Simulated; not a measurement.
# Where the states of ScAl₃ lie

ScAl₃, cubic, space group Pm3̄m (No. 221), with a = 4.088 Å. Calculated with the PBE functional (a plane-wave cutoff of 420 eV and 8 × 8 × 8 k-points); the density of states was taken on 12 × 12 × 12 k-points. Zero is the Fermi level.

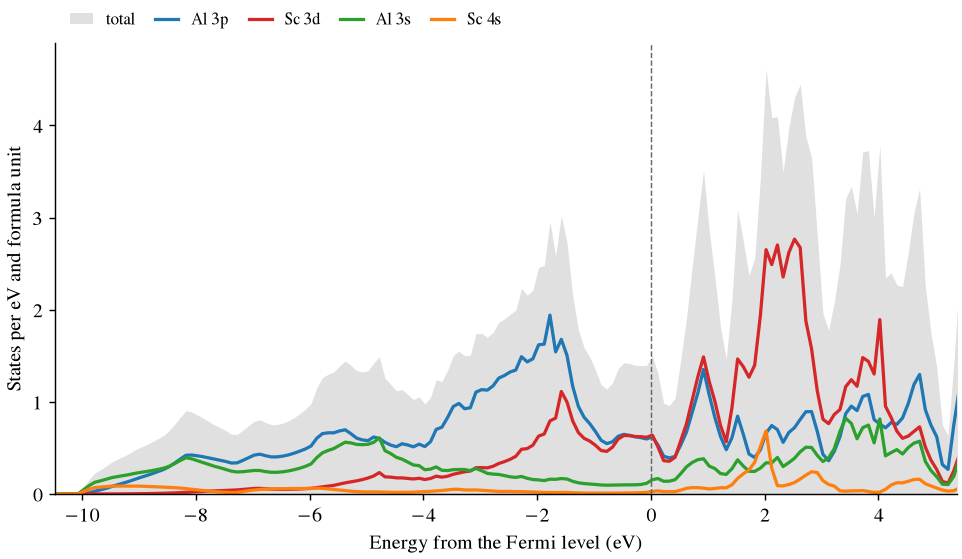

At the Fermi level lie 1.5 states per eV and formula unit, a mix of Al 3p (42 %), Sc 3d (42 %) and Al 3s (10 %). From the Fermi level filled states run without a break down to −9.9 eV; the lowest 1 eV of this range is a mix of Al 3s (50 %), Al 3p (26 %) and Sc 4s (23 %). The tallest filled peak in the plot stands near −1.6 eV and is a mix of Al 3p (58 %) and Sc 3d (34 %).

Run time: 6 s on 2 threads of Arm Neoverse V1, shared host (SCF, states at listed k-points, bands and DOS, PBE, ScAl3, 4 atoms, k-mesh 8×8×8, cutoff 420 eV, dense mesh 12×12×12).
